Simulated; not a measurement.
# SiO₂, SnO₂ and PbO₂: how the bands change down the column

SiO₂, SnO₂ and PbO₂ in single layers of one structure, each calculated with the PBE functional. They differ in one element alone, Si, Sn and Pb, which stand in one column of the periodic table. Each panel has its zero at its own valence-band top.

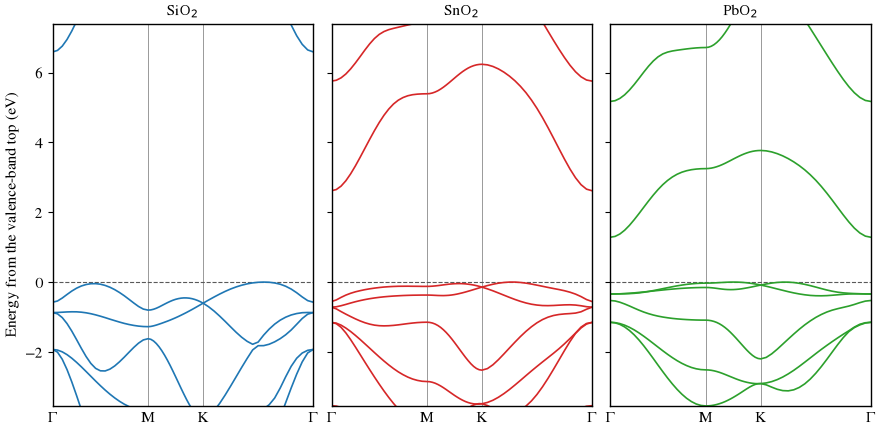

| compound | a (Å) | gap on the path (eV) | kind | valence top | conduction bottom |
| --- | --- | --- | --- | --- | --- |
| SiO₂ | 2.70 | 6.59 | indirect | between Γ and K (about 45 % of the way from Γ) | Γ |
| SnO₂ | 3.23 | 2.62 | indirect | between K and Γ (about 25 % of the way from K) | Γ |
| PbO₂ | 3.41 | 1.28 | indirect | between K and M (about 50 % of the way from K) | Γ |

From SiO₂ to PbO₂ the gap falls at each step, from 6.59 to 1.28 eV. All three gaps are indirect on this path. Spin–orbit coupling is left out, which matters most for the heaviest of them.

What the underlying runs cost (SCF and bands, PBE, 3 atoms, cutoff 420 eV), on shared hosts:

| formula | k-mesh | hardware | wall time |
| --- | --- | --- | --- |
| SiO2 | 11×11×1 | 4 threads of Intel Xeon Platinum 8375C at 2.90GHz (Ice Lake) | 2.8 s |
| SnO2 | 9×9×1 | 4 threads of AMD EPYC 7B13 (Zen 3) | 1.7 s |
| PbO2 | 9×9×1 | 4 threads of Intel Xeon Platinum 8488C (Sapphire Rapids) | 1.6 s |
